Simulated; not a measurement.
# Li_Si (−2) in a 108-atom cell of SiC (P6_3mc)

How does the lattice of SiC (P6_3mc) respond to Li_Si at charge −2, and which states lie at the filling edge? The model is a cell of 108 host atoms with 1 Si taken out and 1 Li put in.

Main program and level: unnamed code; plane-wave PAW DFT, r2SCAN; relaxation and single points of a defect supercell at fixed charge in a uniform background.

### Step 1. Set-up

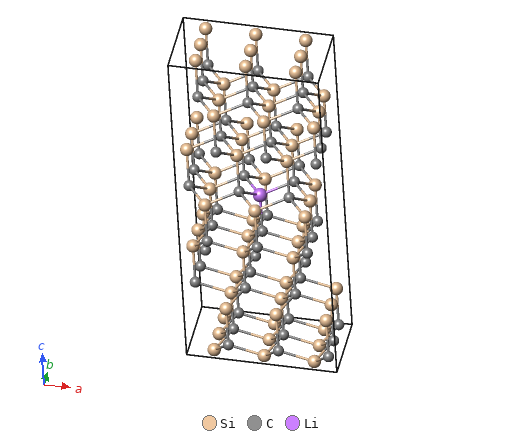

Start, viewed slightly off an axis; silicon light orange, carbon grey, lithium purple. Some periodic images of atoms are drawn too.

The cell holds 108 atoms: 53 Si, 54 C and 1 Li. Its edges and angles: a = 9.236 Å, b = 9.236 Å, c = 15.108 Å, α = 90.0°, β = 90.0°, γ = 120.0°. It derives from SiC (space group P6_3mc). Nearest the centre at fractional (0.667, 0.667, 0.500): Li101 at 0.00 Å, C71 at 1.89 Å, C107 at 1.89 Å, C59 at 1.89 Å, C104 at 1.89 Å, Si77 at 3.08 Å, Si53 at 3.08 Å, Si5 at 3.08 Å. The cell carries charge −2.

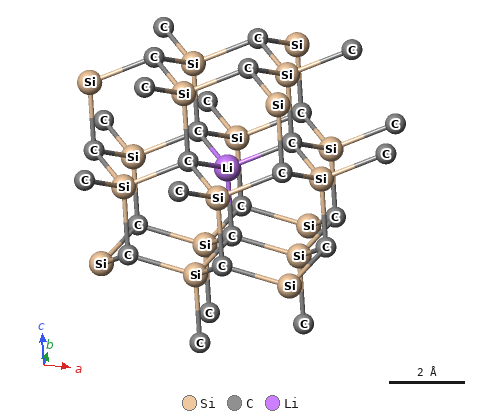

The atoms within 5 Å of the centre.

Screening for the image-charge correction: ε∞ = (7.09, 7.09, 7.35), ε0 = (10.43, 10.43, 10.95), computed on the host (DFPT, PBEsol, on the r2SCAN cell), and a cell off the functional's own equilibrium shifts the ionic part.

The cell's shortest repeat is 9.2 Å.

The run is spin-polarised, with the moment locked to 1 μB.

### Step 2. Relaxation, r2SCAN

Random displacements of about 0.05 Å break the site symmetry at the start, so that the relaxation can reach a distorted minimum if there is one. Forces are taken at one point at (¼, ¼, ¼). The cell holds 2 electrons more than the neutral one, with a uniform background that keeps it neutral on the whole. The electron count is odd, so at least one spin is unpaired; this run locks the moment at 1 μB.

The input, qm2_M1.relax/input.yaml:

```yaml
crystal:
  lattice:
    - [9.23599493, 0.0, 0.0]
    - [-4.61799746, 7.99860624, 0.0]
    - [0.0, 0.0, 15.1078644]
  atoms:
    - { symbol: Si, position: [0.11111111, 0.22222222, 0.8329854] }
    - { symbol: Si, position: [0.22222222, 0.11111111, 0.3329854] }
[... 2 atom lines left out ...]
    - { symbol: Si, position: [0.0, 0.0, 0.49972248] }
[... 2 atom lines left out ...]
    - { symbol: C, position: [0.0, 0.0, 0.37436694] }
[... 2 atom lines left out ...]
    - { symbol: C, position: [0.22222222, 0.11111111, 0.54152848] }
[... 2 atom lines left out ...]
    - { symbol: Si, position: [0.22222222, 0.44444444, 0.3329854] }
    - { symbol: Si, position: [0.22222222, 0.44444444, 0.66650102] }
[... 7 atom lines left out ...]
    - { symbol: C, position: [0.22222222, 0.44444444, 0.54152848] }
[... 5 atom lines left out ...]
    - { symbol: Si, position: [0.0, 0.66666667, 0.49972248] }
[... 2 atom lines left out ...]
    - { symbol: C, position: [0.0, 0.66666667, 0.37436694] }
    - { symbol: C, position: [0.11111111, 0.88888889, 0.70799668] }
[... 1 atom line left out ...]
    - { symbol: C, position: [0.22222222, 0.77777778, 0.54152848] }
[... 5 atom lines left out ...]
    - { symbol: Si, position: [0.33333333, 0.0, 0.49972248] }
[... 3 atom lines left out ...]
    - { symbol: C, position: [0.44444444, 0.22222222, 0.70799668] }
[... 1 atom line left out ...]
    - { symbol: C, position: [0.55555556, 0.11111111, 0.54152848] }
[... 2 atom lines left out ...]
    - { symbol: Si, position: [0.55555556, 0.44444444, 0.3329854] }
    - { symbol: Si, position: [0.55555556, 0.44444444, 0.66650102] }
[... 1 atom line left out ...]
    - { symbol: Si, position: [0.33333333, 0.33333333, 0.49972248] }
[... 2 atom lines left out ...]
    - { symbol: C, position: [0.33333333, 0.33333333, 0.37436694] }
    - { symbol: C, position: [0.44444444, 0.55555556, 0.70799668] }
    - { symbol: C, position: [0.55555556, 0.44444444, 0.20799668] }
    - { symbol: C, position: [0.55555556, 0.44444444, 0.54152848] }
[... 2 atom lines left out ...]
    - { symbol: Si, position: [0.55555556, 0.77777778, 0.3329854] }
    - { symbol: Si, position: [0.55555556, 0.77777778, 0.66650102] }
[... 1 atom line left out ...]
    - { symbol: Si, position: [0.33333333, 0.66666667, 0.49972248] }
[... 2 atom lines left out ...]
    - { symbol: C, position: [0.33333333, 0.66666667, 0.37436694] }
    - { symbol: C, position: [0.44444444, 0.88888889, 0.70799668] }
    - { symbol: C, position: [0.55555556, 0.77777778, 0.20799668] }
    - { symbol: C, position: [0.55555556, 0.77777778, 0.54152848] }
[... 2 atom lines left out ...]
    - { symbol: Si, position: [0.88888889, 0.11111111, 0.3329854] }
    - { symbol: Si, position: [0.88888889, 0.11111111, 0.66650102] }
[... 1 atom line left out ...]
    - { symbol: Si, position: [0.66666667, 0.0, 0.49972248] }
[... 2 atom lines left out ...]
    - { symbol: C, position: [0.66666667, 0.0, 0.37436694] }
[... 2 atom lines left out ...]
    - { symbol: C, position: [0.88888889, 0.11111111, 0.54152848] }
[... 2 atom lines left out ...]
    - { symbol: Si, position: [0.88888889, 0.44444444, 0.3329854] }
    - { symbol: Si, position: [0.88888889, 0.44444444, 0.66650102] }
[... 1 atom line left out ...]
    - { symbol: Si, position: [0.66666667, 0.33333333, 0.49972248] }
[... 2 atom lines left out ...]
    - { symbol: C, position: [0.66666667, 0.33333333, 0.37436694] }
    - { symbol: C, position: [0.77777778, 0.55555556, 0.70799668] }
[... 1 atom line left out ...]
    - { symbol: C, position: [0.88888889, 0.44444444, 0.54152848] }
[... 2 atom lines left out ...]
    - { symbol: Si, position: [0.88888889, 0.77777778, 0.3329854] }
    - { symbol: Si, position: [0.88888889, 0.77777778, 0.66650102] }
[... 1 atom line left out ...]
    - { symbol: Li, position: [0.66666667, 0.66666667, 0.49972248] }
[... 2 atom lines left out ...]
    - { symbol: C, position: [0.66666667, 0.66666667, 0.37436694] }
    - { symbol: C, position: [0.77777778, 0.88888889, 0.70799668] }
    - { symbol: C, position: [0.88888889, 0.77777778, 0.20799668] }
    - { symbol: C, position: [0.88888889, 0.77777778, 0.54152848] }
    - { symbol: C, position: [0.77777778, 0.88888889, 0.04152848] }
  host:
    repeats: [3, 3, 1]
    atoms:
      - { symbol: Si, position: [0.33333333, 0.66666667, 0.8329854] }
      - { symbol: Si, position: [0.66666667, 0.33333333, 0.3329854] }
      # ... 10 more atoms of the perfect host
total_charge: -2
basis:
  ecutwfc: 500
  xc_grid: 2
hamiltonian:
  xc: r2scan
  pseudopotentials: { kind: paw, paw: { folder: soft_1 } }
kpoints:
  mp_grid: { grid: [1, 1, 1], shift: [0.25, 0.25, 0.25] }
magnetization:
  spin_polarized: true
  initial_magnetization: 1
  spin_locking: { lock_magnetization: hard }
scf:
  occupations: { method: fixed }
  max_iter: 60
output:
  forces: true
  charged_corrections:
    epsilon: [7.09, 7.09, 7.35]
    static_epsilon: [10.43, 10.43, 10.95]
    defect_position: [0.666667, 0.666667, 0.499722]
relax:
  f_tol: 0.02
  max_steps: 80
  random_displacement: { amplitude: 0.05, seed: 141 }
checkpoint:
  write: "../qm2_M1.relax.run"
  compress: false
  write_wavefunctions: true
  write_every: 100000
```

Started as:

```
> dft run input.yaml --threads 4 --pin off --max-ram 15073MiB --backend cpu --events-out ev --progress --plain --runs-dir out
```

Numbers of over 12 decimals in the logs are rounded to 6 here.

The program printed:

```text
[... repeated set-up lines and file paths are left out, and long positions are rounded to six places ...]
Warning: This run holds its total moment fixed (magnetization.spin_locking.lock_magnetization: hard) and mixes its density by anderson or broyden (scf.mixing.algorithm, typed or taken by auto). [...]
Engine: dft, aarch64-unknown-linux-gnu
Pseudopotentials: kind: paw
Pseudopotential: Si, paw, valence charge 4, recommended cutoff 500 eV (meta_gga), soft_1/Si.paw
Pseudopotential: C, paw, valence charge 4, recommended cutoff 500 eV (meta_gga), soft_1/C.paw
Pseudopotential: Li, paw, valence charge 3, recommended cutoff 500 eV (meta_gga), soft_1/Li.paw
Functional definition: r2SCAN
  parameter k0 = 0.174
  parameter k1 = 0.065
  parameter a1 = 4.9479
  exchange = r2scan_x(k0 = k0, k1 = k1, a1 = a1)
  correlation = r2scan_c
Crystal: 108 atoms, lattice volume = 1116.095 Å³
Basis set: ecut = 500 eV, 28399 PW (Γ), exchange–correlation on 144×144×240 points (8 copies of the dense FFT grid, shifted against one another)
Bands: 325, of which v1, the nominal top of the filled ones, is band 217 counted from 1 (216 counted from 0)
Symmetry: 1 space group operations
k-points: 1
Non-local potential: Si, projectors of the file, l = 0: 2, l = 1: 2, l = 2: 1
Non-local potential: C, projectors of the file, l = 0: 2, l = 1: 2, l = 2: 1
Non-local potential: Li, projectors of the file, l = 0: 3, l = 1: 2, l = 2: 1
PAW form: soft (Blöchl's): semilocal exchange-correlation on the pseudo side does not see the compensation charge
PAW frozen core: Si, regenerated for the run's functional (the file was generated under x = pbe(κ = 0.804, μ = 0.219515), c = pbe(β = 0.066725))
PAW frozen core: C, regenerated for the run's functional (the file was generated under x = pbe(κ = 0.804, μ = 0.219515), c = pbe(β = 0.066725))
PAW one-centre angular grid: Si, 302 points (default); XC on 160 Gauss nodes
PAW one-centre angular grid: C, 302 points (default); XC on 219 of its mesh's 2255 points in the sphere
PAW one-centre angular grid: Li, 302 points (default); XC on 295 of its mesh's 2161 points in the sphere
Initial density: superposition of atomic densities (chi_scale 0.1, normalization cell, long waves kept (reshape's long-wave potential 0.22 eV rms))
Starting moments: Σ|m| = 1 μB on 108 of 108 sites
Initial wavefunctions: pseudopotential atomic-orbital guess
Functional: x = r2scan, c = r2scan; τ floored in thin density (d = 2e-4 eV/Å³)
SCF iter   1: F=—  HF=-47745.744017 eV  |F-HF|=—  |Δ(HF+E_count)|=         —  Δρ=7.15e-2 (↑7.15e-2 ↓7.07e-2)  dr2=3.04e2  dr2_τ=7.41e0  dr2_m=9.73e-3  M=1.000 μB ∫|m|=1.004 μB  β_m=1.20  ethr=3.10e-3  ⟨swp⟩=5.0  Hψ=2214  notcnv=0  defer=210
preconditioner: auto → Resta (q_TF=auto, 2.330 Å⁻¹)  ε∞=3.8  [insulator: Δε(μ)=0.100 eV  Ē_g=13.684 eV  n_scr=244 (ndim 8)  ℏωp=23.1 eV  f_vac=0.000  ε∞_Penn≈3.8]
spin=Collinear: Resta preconditioning applied to the charge; magnetization (m = ρ↑ − ρ↓) channel mixes plain (no charge-response kernel on spin).
SCF iter   2: F=—  HF=-47688.155552 eV  |F-HF|=—  |Δ(HF+E_count)|=    5.76e1  Δρ=4.14e-2 (↑4.13e-2 ↓4.14e-2)  dr2=9.50e1  dr2_τ=4.07e-1  dr2_m=7.95e-2  M=1.000 μB ∫|m|=1.255 μB  β_m=1.20  ethr=3.10e-3  ⟨swp⟩=3.0  Hψ=1113  notcnv=0  defer=210  κ⁻¹=1.0e0(r=1)
SCF iter   3: F=—  HF=-47670.781768 eV  |F-HF|=—  |Δ(HF+E_count)|=    1.74e1  Δρ=1.65e-2 (↑1.65e-2 ↓1.63e-2)  dr2=8.86e0  dr2_τ=4.80e-2  dr2_m=4.06e-2  M=1.000 μB ∫|m|=1.492 μB  β_m=1.20  ethr=3.10e-3  ⟨swp⟩=3.5  Hψ=1112  notcnv=0  defer=212  κ⁻¹=6.7e-2(r=2)
SCF iter   4: F=—  HF=-47671.586993 eV  |F-HF|=—  |Δ(HF+E_count)|=   8.05e-1  Δρ=1.09e-2 (↑1.05e-2 ↓1.09e-2)  dr2=3.03e0  dr2_τ=1.72e-2  dr2_m=2.37e-2  M=1.000 μB ∫|m|=1.328 μB  β_m=1.20  ethr=2.05e-3  ⟨swp⟩=3.0  Hψ=1031  notcnv=0  defer=213  κ⁻¹=7.4e-3(r=3)
SCF iter   5: F=—  HF=-47671.977000 eV  |F-HF|=—  |Δ(HF+E_count)|=   3.90e-1  Δρ=5.73e-3 (↑5.18e-3 ↓5.73e-3)  dr2=1.09e0  dr2_τ=5.05e-3  dr2_m=1.00e-2  M=1.000 μB ∫|m|=1.236 μB  β_m=1.20  ethr=7.00e-4  ⟨swp⟩=2.0  Hψ=778  notcnv=0  defer=213  κ⁻¹=1.8e-3(r=4)
SCF iter   6: F=—  HF=-47672.004249 eV  |F-HF|=—  |Δ(HF+E_count)|=   2.72e-2  Δρ=2.15e-3 (↑2.15e-3 ↓1.84e-3)  dr2=1.34e-1  dr2_τ=1.74e-3  dr2_m=4.98e-3  M=1.000 μB ∫|m|=1.201 μB  β_m=1.20  ethr=2.52e-4  ⟨swp⟩=3.0  Hψ=1107  notcnv=0  defer=213  κ⁻¹=8.2e-4(r=5)
SCF iter   7: F=—  HF=-47672.060570 eV  |F-HF|=—  |Δ(HF+E_count)|=   5.63e-2  Δρ=4.04e-3 (↑1.00e-3 ↓4.04e-3)  dr2=4.24e-1  dr2_τ=4.45e-3  dr2_m=4.56e-2  M=1.000 μB ∫|m|=1.224 μB  β_m=1.20  ethr=3.09e-5  ⟨swp⟩=2.5  Hψ=882  notcnv=0  defer=213  κ⁻¹=3.5e-4(r=6)
SCF iter   8: F=—  HF=-47672.073113 eV  |F-HF|=—  |Δ(HF+E_count)|=   1.25e-2  Δρ=3.02e-3 (↑8.50e-4 ↓3.02e-3)  dr2=2.54e-1  dr2_τ=2.36e-3  dr2_m=2.35e-2  M=1.000 μB ∫|m|=1.222 μB  β_m=1.20  ethr=3.09e-5  ⟨swp⟩=3.0  Hψ=780  notcnv=0  defer=213  κ⁻¹=2.6e-5(r=7)
SCF iter   9: F=—  HF=-47672.073770 eV  |F-HF|=—  |Δ(HF+E_count)|=   6.57e-4  Δρ=5.94e-4 (↑5.77e-4 ↓5.94e-4)  dr2=1.13e-2  dr2_τ=1.10e-4  dr2_m=2.80e-4  M=1.000 μB ∫|m|=1.216 μB  β_m=1.20  ethr=3.09e-5  ⟨swp⟩=3.0  Hψ=998  notcnv=0  defer=213  κ⁻¹=1.5e-5(r=8)
[...]
NSCF: frozen V_eff on 1 k-points
the band table was solved once a step of the walk had ended and its energy, with any forces and stress, was formed, with the checks that follow a solve (3521 applications of the Hamiltonian). They found nothing against the state; [...]
iter 1 solved again at ethr=1.00e-12 eV; its pass at ethr=3.10e-3 eV (dr2=2.47e-9 eV) is discarded
SCF iter   1: F=—  HF=-47676.703891 eV  |F-HF|=—  |Δ(HF+E_count)|=         —  Δρ=2.96e-7 (↑2.82e-7 ↓2.96e-7)  dr2=2.47e-9  dr2_τ=2.06e-11  dr2_m=1.02e-10  M=1.000 μB ∫|m|=1.166 μB  β_m=1.20  ethr=1.00e-12  ⟨swp⟩=2.0  Hψ=2120  notcnv=0
SCF iter   2: F=-47676.703891 eV  HF=-47676.703891 eV  |F-HF|=7.20e-10  |Δ(HF+E_count)|=  9.97e-10  Δρ=2.10e-7 (↑2.02e-7 ↓2.10e-7)  dr2=1.43e-9  dr2_τ=7.81e-12  dr2_m=1.09e-11  M=1.000 μB ∫|m|=1.166 μB  ethr=1.00e-12  ⟨swp⟩=2.5  Hψ=1092  notcnv=0
SCF 7 converged in 2 iterations: F = -47676.703891 eV  dr2 = 1.43e-9
NSCF: frozen V_eff on 1 k-points
the band table was solved once a step of the walk had ended and its energy, with any forces and stress, was formed, with the checks that follow a solve (2097 applications of the Hamiltonian). They found nothing against the state; [...]
SCF converged after 2 iterations
Stability not checked: this state was not tested for a lower state beside it, because the mixer in use, unlike msr1, does not test its closes by its own steps (another_mixer; see scf.mixing.algorithm and scf.lower_state_search)
Magnetization: 1.0000 μB (217.0000 up, 216.0000 down)
Absolute magnetization: 1.1673 μB (∫|ρ↑−ρ↓|, with the PAW one-centre terms)
Spin contamination: 0.0077 ħ² per cell (⟨S²⟩ above its minimum at these occupations)
Per-site moments (μB) at R_I (Å): [(5.1485356974734654e-8, 0.775188), (-4.1531007252281586e-5, 0.775173), (-7.135875740766187e-5, 0.776320), [... 105 left out ...]
Free energy (F): -47676.703891 eV
Harris-Foulkes:  -47676.703891 eV  (|F-HF|=7.20e-10)
Internal energy: -47676.703891 eV  (E = F + TS)
E sigma→0 (E₀):  -47676.703891 eV
Fermi energy:    9.988601 (↑ 9.898786, ↓ 9.988601) eV
--- Per-component energies (eV) ---
  E_band       = 1255.889834
  E_kinetic    = 7219.154997
  E_local      = -5285.247919  (includes V_loc(G=0)·N_el)
  E_nonlocal   = 2348.158797
  E_hartree    = 1778.381492
  E_xc         = -5454.929349
  E_vxc        = -6353.094803  (∫ρ·V_xc dr)
  E_paw        = -32983.000268  (= ΣΔE_a)
  E_vpaw       = -526.105232  (= ΣTr[D̂ρ^β])
  E_aug_tail   = 0.000927  (compensation charges beyond the density's cutoff)
  E_vtau       = 296.260080  (kinetic-family band-sum trace: ∫τ·v_τ [+ j·A + Jᵃ·Aᵃ] dr)
  E_ewald      = -15293.833824
  E_core_change = -5.388744  (= ΣΔE_core)
  E_smearing   = -0.000000  (= −TS)
  E_closure    = 0.000000  (closes the sum)
  E_deformation_potential = -36.005414  (in the stress; not in F)
  Σ components = -47676.703891   (vs F -47676.703891, Δ=0.00e0)
--- Forces (eV/Å), atoms counted from 1 ---
  atom   1  Si     0.00097045    -0.00102825    -0.00083884
  atom   2  Si    -0.00300948    -0.00366002    -0.00215922
  [... 2 atoms left out ...]
  atom   5  Si     0.00347070    -0.01549161     0.01080902
  [... 23 atoms left out ...]
  atom  29  Si    -0.01656504     0.01737117     0.01845257
  [... 23 atoms left out ...]
  atom  53  Si     0.00859270    -0.00217708     0.00847225
  [... 5 atoms left out ...]
  atom  59  C      0.00409087     0.00585184    -0.01054635
  [... 5 atoms left out ...]
  atom  65  Si    -0.00555170    -0.01162906    -0.00443828
  [... 5 atoms left out ...]
  atom  71  C     -0.00492458     0.00207563    -0.00088621
  [... 5 atoms left out ...]
  atom  77  Si     0.00881516     0.01300510    -0.00502158
  [... 23 atoms left out ...]
  atom 101  Li     0.00417638     0.00291831     0.00786366
  [... 2 atoms left out ...]
  atom 104  C     -0.00005066    -0.00011327    -0.00791096
  [... 2 atoms left out ...]
  atom 107  C     -0.00145403    -0.00712935    -0.01368171
  [... 1 atom left out ...]
  max |Σ_I F_I| component: 8.38e-2 eV/Å
--- Charged-cell corrections in eV (Makov–Payne, q = -2.000 e, ε = [10.430, 10.430, 10.950]) ---
  F (periodic)     = -47676.703891  (uncorrected; the corrections below are reported, never added to it)
  E_corr1          = +0.666091  (monopole, q²α_M/2ε̄L, of the cell on which ε is isotropic)
  F Makov-Payne    = -47676.037800  (F + E_corr1; no measured alignment; for a localised charge, not one spread in a band: unchecked)
  no potential alignment in this run, which stands beside a crystal: run the host's input off dft write-host-input, and read the two finished runs by dft place-levels (neither reads a slab, a wire or a sheet, whose cell leaves a vacuum)
--- Band table (eV) ---
  k-point 0 ↑: bands = ["-34.3089", "-6.6740", "-6.2605", "-6.2086", [... 317 left out ...] "17.9761", "18.0447", "18.0750", "18.1029"]
  k-point 0 ↓: bands = ["-34.2941", "-6.6716", "-6.2510", "-6.2035", [... 317 left out ...] "17.9819", "18.0505", "18.0861", "18.1106"]
--- Relaxed structure (6 steps of the walk, 6 accepted, 0 SCFs on fresh bases) ---
  F+E_penalty+E_count = -47676.70389059 eV   max|allowed force component| = 1.923e-2 eV/Å
  atoms:
    - { symbol: Si, position: [0.112823, 0.222011, 0.832282] }
    - { symbol: Si, position: [0.222499, 0.112527, 0.333846] }
    [... 2 atoms left out ...]
    - { symbol: Si, position: [-0.000660, -0.003795, 0.500740] }
    [... 23 atoms left out ...]
    - { symbol: Si, position: [-0.002919, 0.669651, 0.500655] }
    [... 23 atoms left out ...]
    - { symbol: Si, position: [0.338875, 0.335674, 0.500778] }
    [... 5 atoms left out ...]
    - { symbol: C, position: [0.548436, 0.430911, 0.545001] }
    [... 5 atoms left out ...]
    - { symbol: Si, position: [0.333996, 0.666504, 0.499241] }
    [... 5 atoms left out ...]
    - { symbol: C, position: [0.545160, 0.789816, 0.545891] }
    [... 5 atoms left out ...]
    - { symbol: Si, position: [0.668386, 0.000950, 0.499247] }
    [... 23 atoms left out ...]
    - { symbol: Li, position: [0.670541, 0.664050, 0.496475] }
    [... 2 atoms left out ...]
    - { symbol: C, position: [0.666297, 0.668776, 0.365239] }
    [... 2 atoms left out ...]
    - { symbol: C, position: [0.904163, 0.786627, 0.545007] }
    [... 1 atom left out ...]
```

It took 9.8 min on 4 threads of Arm Neoverse V1, shared host; peak memory 5.3 GiB.

The steps of the relaxation:

```csv
step,energy less that of the first step (eV),largest force component (eV/Å)
1,0.0000,3.5921
2,-3.4028,1.6521
3,-4.3215,1.3586
4,-4.5771,0.4518
5,-4.6250,0.0594
6,-4.6268,0.0192
```

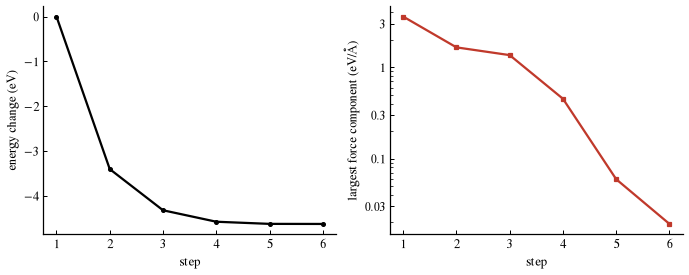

Energy and largest force along the relaxation.

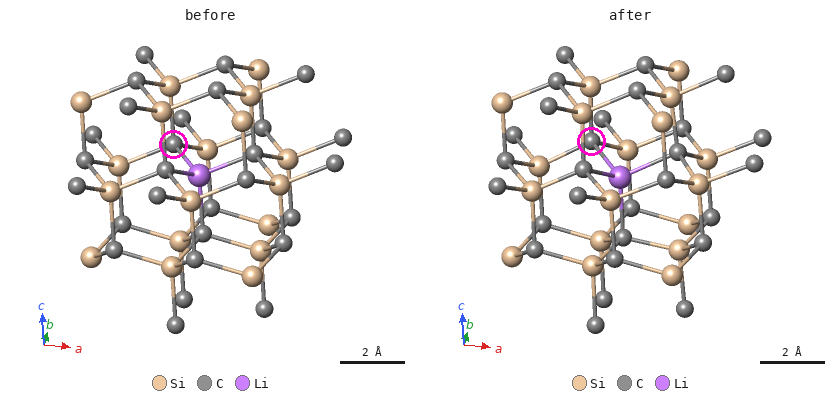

Before and after: the atoms that start within 5 Å of the centre. C71, which moves most, is ringed if it is among them.

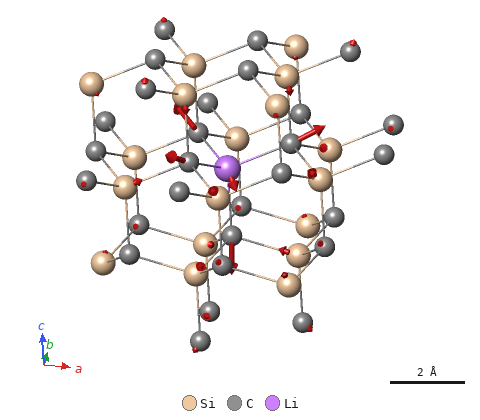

Displacements in the relaxation from the typed sites near the centre, exaggerated, the mean shift taken out; the longest in the cell stands for 0.19 Å.

The atoms that moved most (Å, from the sites as typed, ahead of the random displacement, the mean shift of all atoms taken out):

```csv
atom,dx,dy,dz,length
C71,-0.159,0.092,0.065,0.195
C104,-0.020,0.013,-0.138,0.140
C107,0.093,0.066,0.052,0.126
C59,-0.010,-0.113,0.052,0.124
Li101,0.041,-0.025,-0.050,0.069
Si89,-0.042,0.032,0.014,0.054
Si29,-0.048,0.020,0.014,0.054
Si50,-0.012,0.046,0.013,0.049
```

The largest force component ends at 0.0192 eV/Å, within the tolerance of 0.02 eV/Å. The energy fell by 4.63 eV, counted from the randomly displaced start.

Neighbours of Li101 at the end:

```csv
atom,distance (Å)
C104,1.984
C59,2.004
C107,2.008
C71,2.143
Si89,2.989
Si50,2.991
Si29,2.991
Si98,2.993
Si53,3.049
Si62,3.052
```

[end of part 1 of 2]

[Logs are printed without paths, hosts, clocks, repeated set-up lines and the standing remarks that a program may print on its own settings, such as how far it seeks lower states.]

[Hosts, paths, dates, database ids (printed as entryN), source tags and the programs' standing remarks are cut or masked in the printed files.]

[A defect's name tells the site on which it was built; relaxed atoms can leave that site.]

[For some hosts the program warned that the k-mesh of the response run may be too coarse for force constants and the static dielectric constant; such warnings are not shown here.]
